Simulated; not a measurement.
# FeH4Cl2O2: orbital moments and g values

Wanted: g, the zero-field splitting and the hyperfine couplings of FeH4Cl2O2.

Main program and level: unnamed code; DFT, PBE+U, plane-wave PAW, PAW set soft_2, collinear spin, scalar-relativistic.

In doubt: on Fe and Co compounds r2SCAN can change the orbital order between nearby geometries, unless the shell is half filled (in some of the runs), which bears on forces and vibrations.

**1. The starting structure**

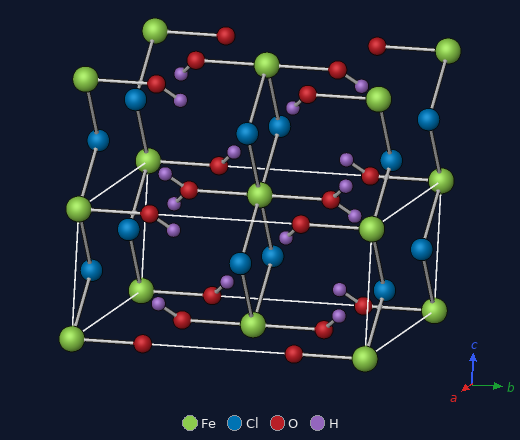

The starting structure, seen slightly off an axis (iron green, chlorine blue, oxygen red, hydrogen purple). 1×1×2 cells are drawn. This picture shows the conventional cell, with its axes. Some periodic images of atoms are drawn too.

The structure is an entry of the Crystallography Open Database.

The primitive cell that is run holds one Fe ion, whose images are parallel to it.

**2. Spin density and spin-orbit coupling**

One collinear run gives the spin density, also at the nuclei; a second pass then couples the two spin channels by spin-orbit coupling for several directions of the moment, which gives orbital moments and direction energies. U = 4 eV on Fe is meant to offset the tendency of semilocal functionals to spread the spin.

File input.yaml:

```yaml
crystal:
  lattice:
    - [3.625, -4.2, 0.0]
    - [3.625, 4.2, 0.0]
    - [-0.5134641613, 0.0, 3.5631944313]
  atoms:
    - { symbol: Fe, position: [0.0, 0.0, 0.0], spin: 4.0 }
    - { symbol: Cl, position: [0.7619, 0.7619, 0.4396] }
    - { symbol: Cl, position: [0.2381, 0.2381, 0.5604] }
    - { symbol: O, position: [0.2419, 0.7581, 0.0] }
    - { symbol: O, position: [0.7581, 0.2419, 0.0] }
    - { symbol: H, position: [0.3866, 0.7704, 0.1442] }
    - { symbol: H, position: [0.2296, 0.6134, 0.8558] }
    - { symbol: H, position: [0.6134, 0.2296, 0.8558] }
    - { symbol: H, position: [0.7704, 0.3866, 0.1442] }
magnetization:
  spin_polarized: true
kpoints:
  mp_grid: { grid: [4, 4, 5] }
scf:
  lower_state_search: "off"
  occupations: { method: fermi_dirac, width: 0.01 }
hamiltonian:
  xc: pbe
  hubbard: [{ species: Fe, l: d, u_eff: 4 }]
output:
  efg:
    contact_densities: true
    quadrupole_moments_barn: { Cl: -0.08112, O: -0.02558, H: 0.00285783 }
  forces: true
  eigenstates:
    nscf_kmesh: { grid: [4, 4, 5] }
    top_band: c57
    magnetocrystalline_anisotropy:
      directions:
# [... lines on directions and stored grids left out ...]
```

Launch:

```bash
dft run input.yaml --threads 2 --pin off --max-ram 5120MiB --backend cpu --events-out ev --progress --plain --runs-dir out
```

Numbers of over 12 decimals in the logs are rounded to 6 here.

The log of the run:

```text
[...]
Engine: dft, x86_64-unknown-linux-gnu
Pseudopotentials: kind: paw
Pseudopotential: Fe, paw, valence charge 16, recommended cutoff 420 eV (normal), Fe.paw
Pseudopotential: Cl, paw, valence charge 7, recommended cutoff 420 eV (normal), Cl.paw
Pseudopotential: O, paw, valence charge 6, recommended cutoff 420 eV (normal), O.paw
Pseudopotential: H, paw, valence charge 1, recommended cutoff 420 eV (normal), H.paw
Functional definition: PBE
  parameter kappa = 0.804
  parameter beta = 0.066725
  exchange = pbe_x(kappa = kappa, mu = beta*pi^2/3)
  correlation = pbe_c(beta = beta)
Crystal: 9 atoms, lattice volume = 108.499 Å³
Basis set: ecut = 420 eV, 2109 PW (Γ), exchange–correlation on 80×80×50 points (8 copies of the dense FFT grid, shifted against one another)
Bands: 34, of which v1, the nominal top of the filled ones, is band 23 counted from 1 (22 counted from 0)
Symmetry: 4 space group operations
Space group: C2/m (ITA 12), of the structure as read, at distance tolerance 4.8e-5 Å
Magnetic group: BNS 12.58 (UNI 65), of the structure as read, at distance tolerance 4.8e-5 Å
k-points: 27 of 80
Non-local potential: Fe, projectors of the file, l = 0: 3, l = 1: 2, l = 2: 3, l = 3: 1
Non-local potential: Cl, projectors of the file, l = 0: 2, l = 1: 2, l = 2: 2
Non-local potential: O, projectors of the file, l = 0: 2, l = 1: 2, l = 2: 1
Non-local potential: H, projectors of the file, l = 0: 2, l = 1: 1
PAW form: soft (Blöchl's): semilocal exchange-correlation on the pseudo side does not see the compensation charge
PAW one-centre angular grid: Fe, 590 points (default); XC on 64 Gauss nodes
PAW one-centre angular grid: Cl, 110 points (default); XC on 64 Gauss nodes
PAW one-centre angular grid: O, 110 points (default); XC on 64 Gauss nodes
PAW one-centre angular grid: H, 110 points (default); XC on 64 Gauss nodes
Initial density: superposition of atomic densities (chi_scale 0.1, normalization cell, long waves kept (reshape's long-wave potential 0.14 eV rms))
Starting moments: Σ|m| = 4 μB on 1 of 9 sites
Initial wavefunctions: pseudopotential atomic-orbital guess
Functional: x = pbe(κ = 0.804, μ = 0.219515), c = pbe(β = 0.066725)
SCF iter   1: F=—  HF=-7857.428661 eV  |F-HF|=—  |Δ(HF+E_count)|=         —  Δρ=3.38e-1 (↑8.47e-2 ↓3.38e-1)  dr2=2.24e2  dr2_m=1.81e1  M=0.390 μB ∫|m|=0.415 μB  β_m=0.30  ethr=3.10e-3  ⟨swp⟩=6.2  Hψ=8555  notcnv=0
preconditioner: auto → Kerker (q_TF=auto, 2.365 Å⁻¹)  [metal: Δε(μ)=0.009 eV  Ē_g=15.717 eV  σ=0.010 eV  W_gap=0.20  n_scr=28 (ndim 8)  ℏωp=22.0 eV  f_vac=0.004  D(μ)=7.24/eV (n_scr^D=76)]
spin=Collinear: Kerker preconditioning applied to the charge; magnetization (m = ρ↑ − ρ↓) channel mixes plain (no charge-response kernel on spin).
SCF iter   2: F=—  HF=-7841.750091 eV  |F-HF|=—  |Δ(HF+E_count)|=    1.57e1  Δρ=6.66e-2 (↑6.66e-2 ↓6.60e-2)  dr2=1.10e1  dr2_m=1.40e-1  M=4.000 μB ∫|m|=4.029 μB  β_m=0.30  ethr=3.10e-3  ⟨swp⟩=4.0  Hψ=5776  notcnv=0  defer=221
SCF iter   3: F=—  HF=-7839.306535 eV  |F-HF|=—  |Δ(HF+E_count)|=    2.44e0  Δρ=4.54e-2 (↑3.06e-2 ↓4.54e-2)  dr2=3.89e0  dr2_m=2.60e-1  M=4.000 μB ∫|m|=4.015 μB  β_m=0.30  ethr=3.10e-3  ⟨swp⟩=3.1  Hψ=4047  notcnv=0  defer=281
Mixer restart at iter 3: flushing history
spin-set hold released at iteration 3 (the charge has settled, or the pull on large starting moments outlasts its swing): the magnetisation degrees of freedom join the quasi-Newton model from the next iteration; the mixer history was flushed
SCF iter   4: F=—  HF=-7839.306627 eV  |F-HF|=—  |Δ(HF+E_count)|=   9.16e-5  Δρ=3.31e-2 (↑1.75e-2 ↓3.31e-2)  dr2=2.09e0  dr2_m=1.91e-1  M=4.000 μB ∫|m|=4.013 μB  β_m=0.55  ethr=3.10e-3  ⟨swp⟩=2.1  Hψ=3751  notcnv=0  defer=288
SCF iter   5: F=—  HF=-7839.743642 eV  |F-HF|=—  |Δ(HF+E_count)|=   4.37e-1  Δρ=1.12e-2 (↑8.50e-3 ↓1.12e-2)  dr2=5.32e-1  dr2_m=6.95e-3  M=4.000 μB ∫|m|=4.018 μB  β_m=0.59  ethr=3.10e-3  ⟨swp⟩=2.8  Hψ=3251  notcnv=0  defer=332
SCF iter   6: F=—  HF=-7839.690549 eV  |F-HF|=—  |Δ(HF+E_count)|=   5.31e-2  Δρ=4.75e-3 (↑3.14e-3 ↓4.75e-3)  dr2=1.18e-1  dr2_m=3.34e-3  M=4.000 μB ∫|m|=4.020 μB  β_m=0.79  ethr=1.16e-3  ⟨swp⟩=2.2  Hψ=2822  notcnv=0  defer=332
SCF iter   7: F=—  HF=-7839.701727 eV  |F-HF|=—  |Δ(HF+E_count)|=   1.12e-2  Δρ=1.97e-3 (↑1.57e-3 ↓1.97e-3)  dr2=2.03e-2  dr2_m=4.95e-4  M=4.000 μB ∫|m|=4.019 μB  β_m=0.81  ethr=2.57e-4  ⟨swp⟩=2.4  Hψ=2752  notcnv=0  defer=335
SCF iter   8: F=—  HF=-7839.704097 eV  |F-HF|=—  |Δ(HF+E_count)|=   2.37e-3  Δρ=1.11e-3 (↑8.62e-4 ↓1.11e-3)  dr2=5.25e-3  dr2_m=5.68e-5  M=4.000 μB ∫|m|=4.018 μB  β_m=0.86  ethr=4.40e-5  ⟨swp⟩=2.5  Hψ=3000  notcnv=0  defer=335
SCF iter   9: F=—  HF=-7839.704749 eV  |F-HF|=—  |Δ(HF+E_count)|=   6.52e-4  Δρ=2.84e-4 (↑2.50e-4 ↓2.84e-4)  dr2=2.67e-4  dr2_m=1.53e-5  M=4.000 μB ∫|m|=4.018 μB  β_m=0.88  ethr=1.14e-5  ⟨swp⟩=3.0  Hψ=2925  notcnv=0  defer=335
SCF iter  10: F=—  HF=-7839.704926 eV  |F-HF|=—  |Δ(HF+E_count)|=   1.77e-4  Δρ=9.94e-5 (↑9.94e-5 ↓9.89e-5)  dr2=4.39e-5  dr2_m=3.29e-7  M=4.000 μB ∫|m|=4.018 μB  β_m=0.94  ethr=5.80e-7  ⟨swp⟩=2.1  Hψ=2746  notcnv=0  defer=335
SCF iter  11: F=—  HF=-7839.704958 eV  |F-HF|=—  |Δ(HF+E_count)|=   3.19e-5  Δρ=3.40e-5 (↑3.20e-5 ↓3.40e-5)  dr2=7.18e-6  dr2_m=1.45e-7  M=4.000 μB ∫|m|=4.018 μB  β_m=0.97  ethr=9.55e-8  ⟨swp⟩=2.0  Hψ=2511  notcnv=0  defer=335
SCF iter  12: F=—  HF=-7839.704961 eV  |F-HF|=—  |Δ(HF+E_count)|=   3.11e-6  Δρ=1.30e-5 (↑1.30e-5 ↓1.24e-5)  dr2=1.40e-6  dr2_m=9.80e-9  M=4.000 μB ∫|m|=4.018 μB  β_m=0.98  ethr=1.56e-8  ⟨swp⟩=2.2  Hψ=2408  notcnv=0  defer=335
SCF iter  13: F=—  HF=-7839.704962 eV  |F-HF|=—  |Δ(HF+E_count)|=   2.33e-7  Δρ=7.34e-6 (↑7.34e-6 ↓5.94e-6)  dr2=1.70e-7  dr2_m=4.88e-9  M=4.000 μB ∫|m|=4.018 μB  β_m=0.99  ethr=3.05e-9  ⟨swp⟩=2.6  Hψ=2589  notcnv=0  defer=335
SCF iter  14: F=-7839.704962 eV  HF=-7839.704962 eV  |F-HF|=9.93e-9  |Δ(HF+E_count)|=   1.05e-7  Δρ=3.70e-6 (↑3.70e-6 ↓3.49e-6)  dr2=3.66e-8  dr2_m=1.71e-9  M=4.000 μB ∫|m|=4.018 μB  ethr=2.17e-10  ⟨swp⟩=16.7  Hψ=15107  notcnv=0
SCF 1 converged in 14 iterations: F = -7839.704962 eV  dr2 = 3.66e-8
  greatest PAW one-centre occupation: 1.005 electrons in one spin orbital (limit 2), on the Fe atom at site 0 (counted from 0), in its partial waves of l = 1
NSCF: frozen V_eff on 27 k-points
Magnetocrystalline anisotropy: 0 of 27 k-points coupled
Magnetocrystalline anisotropy: 27 of 27 k-points coupled
SCF converged after 14 iterations
Magnetization: 4.0000 μB (25.0000 up, 21.0000 down)
Absolute magnetization: 4.0182 μB (∫|ρ↑−ρ↓|, with the PAW one-centre terms)
Spin contamination: 0.0054 ħ² per cell (⟨S²⟩ above its minimum at these occupations)
Per-site moments (μB) at R_I (Å): [(3.375241, 0.838183), (0.053115, 0.931002), (0.053115, 0.931002), (0.012109, 0.373155), (0.012109, 0.373155), (0.00130048, 0.373155), (0.00130048, 0.373155), (0.00130048, 0.373155), (0.00130048, 0.373155)]
Free energy (F): -7839.704962 eV
Harris-Foulkes:  -7839.704962 eV  (|F-HF|=9.93e-9)
Internal energy: -7839.704962 eV  (E = F + TS)
E sigma→0 (E₀):  -7839.704962 eV
Fermi energy:    4.645830 eV
[...]
--- Forces (eV/Å), atoms counted from 1 ---
  atom   1  Fe    -0.00000000     0.00000000     0.00000000
  atom   2  Cl    -0.33432037    -0.00000000    -0.06352794
  atom   3  Cl     0.33432037     0.00000000     0.06352794
  atom   4  O      0.00000000     4.22616338    -0.00000000
  atom   5  O     -0.00000000    -4.22616338     0.00000000
  atom   6  H      2.67878615    -2.39854344     2.79782071
  atom   7  H     -2.67878615    -2.39854344    -2.79782071
  atom   8  H     -2.67878615     2.39854344    -2.79782071
  atom   9  H      2.67878615     2.39854344     2.79782071
  max |Σ_I F_I| component: 8.88e-16 eV/Å
--- PAW observables at the nuclei: V_zz in 10²¹ V/m², potentials from the cell's mean, atoms counted from 1 ---
  atom   1  Fe V_zz =   +16.805796   η = 0.0273   by run symmetry: allowed
            electrostatic potential = -3198.028325 V   contact ρ = 100556.447955 e/Å³   contact ρ_s (e/Å³): all electrons -3.899892, valence +4.797632
  atom   2  Cl V_zz =    -4.538360   η = 0.7858   by run symmetry: allowed   C_q = +8.9019 MHz
            electrostatic potential = -1773.277426 V   contact ρ = 24094.016724 e/Å³   contact ρ_s (e/Å³): all electrons +0.814991, valence +0.828503
  atom   3  Cl V_zz =    -4.538360   η = 0.7858   by run symmetry: allowed   C_q = +8.9019 MHz
            electrostatic potential = -1773.277426 V   contact ρ = 24094.016724 e/Å³   contact ρ_s (e/Å³): all electrons +0.814991, valence +0.828503
  atom   4  O  V_zz =   -14.941262   η = 0.4990   by run symmetry: allowed   C_q = +9.2415 MHz
            electrostatic potential = -617.115964 V   contact ρ = 2153.054684 e/Å³   contact ρ_s (e/Å³): all electrons +0.609989, valence +0.639968
  atom   5  O  V_zz =   -14.941262   η = 0.4990   by run symmetry: allowed   C_q = +9.2415 MHz
            electrostatic potential = -617.115964 V   contact ρ = 2153.054684 e/Å³   contact ρ_s (e/Å³): all electrons +0.609989, valence +0.639968
[...]
atom   9  H  V_zz =    +6.430246   η = 0.1065   by run symmetry: allowed   C_q = +0.4443 MHz
            electrostatic potential = -35.517495 V   contact ρ = 3.420676 e/Å³   contact ρ_s (e/Å³): all electrons +0.012124, valence +0.012045
--- Band table (eV; the first three rows and the last of 54) ---
[...]
Occupation matrices written to <dir>
```

Elapsed: 40 s, on 2 threads of AMD EPYC 9R14 (Zen 4), shared host; peak memory 0.73 GiB; 78 s of CPU time.

The cell carries 4.00 μB, S = 2 on each ion. Fe (atom 1) has 2 O + 4 Cl at 2.03 to 2.50 Å round it and 3.38 μB in its sphere.

Energies and orbital moments by direction:

```csv
direction,energy (meV),orbital moment (μB),on atom 1 (μB)
[1 0 0],0.0000,0.0889,0.0870
[0 1 0],-1.1248,0.0959,0.0986
[0 0 1],-0.2399,0.1081,0.1057
[1 1 0],-0.5627,0.0924,0.0928
[1 0 1],-0.3156,0.1134,0.1106
[0 1 1],-0.6853,0.1020,0.1022
[1 1 1],-0.5926,0.1076,0.1067
```

With g(n) = 2.0023 + L(n)/S, L and S summed over the cell's ions (S = 2), fitted to a symmetric tensor and averaged over the point group, the principal values are:

```
     g  axis x  axis y  axis z
2.0427    0.88    0.00   -0.48
2.0503    0.00    1.00    0.00
2.0604    0.48    0.00    0.88
```

The direction energies per ion, fitted to a tensor and divided by S(S − 1/2), give D = -2.7 cm⁻¹ (-81 GHz), E = -0.621 cm⁻¹ (-18.6 GHz).

Isotropic hyperfine couplings from the spin density at the nuclei:

| atom | nucleus | atoms with this value | A_iso (MHz) |
| --- | --- | --- | --- |
| 1 | ⁵⁷Fe | 1 | -20.9 |
| 4 | ¹⁷O | 2 | -13.7 |
| 2 | ³⁵Cl | 2 | 13.2 |
| 6 | ¹H | 4 | 2.0 |

The ion's own value rests on core polarisation and comes out too small in this program at this level.

**3. Cost against result**

No level is known beforehand to be right for these quantities, so the functional, U and numerical settings are varied. All functionals run on PAW datasets made for PBE.

Times are on 2 threads of AMD EPYC 9R14 (Zen 4), shared host.

| run | mesh | time | moment (μB) | g₁ | g₂ | g₃ | D (MHz) | A_iso ⁵⁷Fe (MHz) | A_iso ¹⁷O (MHz) |
| --- | --- | --- | --- | --- | --- | --- | --- | --- | --- |
| PBE+U Fe 4 eV | 4×4×5 | 40 s | 4.00 | 2.0427 | 2.0503 | 2.0604 | -80990 | -20.9 | -13.7 |
| PBE | 4×4×5 | 39 s | 4.00 | 2.0458 | 2.0462 | 2.0794 | 98464 | -21.3 | -17.2 |
| r2SCAN | 4×4×5 | 31 s | 4.00 | 2.0206 | 2.0241 | 2.0292 | -71049 | -19.3 | -17.6 |
| PBE+U Fe 4 eV, cutoff 350 eV | 4×4×5 | 37 s | 4.00 | 2.0428 | 2.0502 | 2.0606 | -80324 | -20.9 | -13.6 |
| PBEsol+U Fe 4 eV | 4×4×5 | 40 s | 4.00 | 2.0578 | 2.0591 | 2.1038 | - | -21.6 | -13.2 |

**4. Results**

| Item | Value |
| --- | --- |
| spin | S = 2 on Fe, 2 O + 4 Cl at 2.03 to 2.50 Å |
| g | 2.0427, 2.0503, 2.0604 |
| D | -2.7 cm⁻¹ (-81 GHz) |
| E | -0.621 cm⁻¹ (-18.6 GHz) |
| A_iso on Fe, atom 1 | -20.9 MHz (⁵⁷Fe) |
| A_iso on O, atom 4 | -13.7 MHz (¹⁷O) |
| A_iso on Cl, atom 2 | 13.2 MHz (³⁵Cl) |
| A_iso on H, atom 6 | 2.0 MHz (¹H) |

What this shows: As a paramagnet of local spins, FeH4Cl2O2 has S = 2 on each ion and g = 2.0427, 2.0503, 2.0604, with D = -2.7 cm⁻¹ (-81 GHz) (PBE+U Fe 4 eV); the run puts the contact coupling on Fe at -21 MHz. The shift is positive: in a shell more than half full the orbital moment adds to the spin. The mean g shift is +0.055 at U = 0 eV and +0.049 at U = 4 eV. The run with cutoff 350 eV moves g by 0.0001. Over the levels the principal g values move by up to 0.0746. Over the levels whose D holds up it spans -2.7 cm⁻¹ (-81 GHz) to +3.28 cm⁻¹ (+98.5 GHz); its main axis isn't the same at all levels. Forces of up to 4.6 eV/Å remain on the given positions, so the site's shape, and with it g and the couplings, may be off. Orbital moments are counted in the atomic spheres alone. The contact coupling of a d ion comes from core polarisation, which the runs underestimate, at times by more than half, by the functional and perhaps by the program's treatment of the core; the orbital part of the hyperfine coupling isn't included. The parallel pattern is a device, not a claim about the crystal's order. In it the couplings also hold the fields sent by neighbouring ions, which cancel in part in other patterns, so they aren't those of a dilute ion. In a concentrated magnet the direction energies also hold anisotropic exchange.

[Logs are printed without paths, hosts, clocks, repeated set-up lines and the standing remarks that a program may print on its own settings, such as how far it seeks lower states.]

[Hosts, paths, dates, database ids (printed as entryN), source tags and the programs' standing remarks are cut or masked in the printed files.]

[A later check with an all-electron program, on Mn²⁺ in one crystal, gave about the same coupling, so for Mn the shortfall against experiment is probably not the program's treatment of the core; other ions were not checked so.]
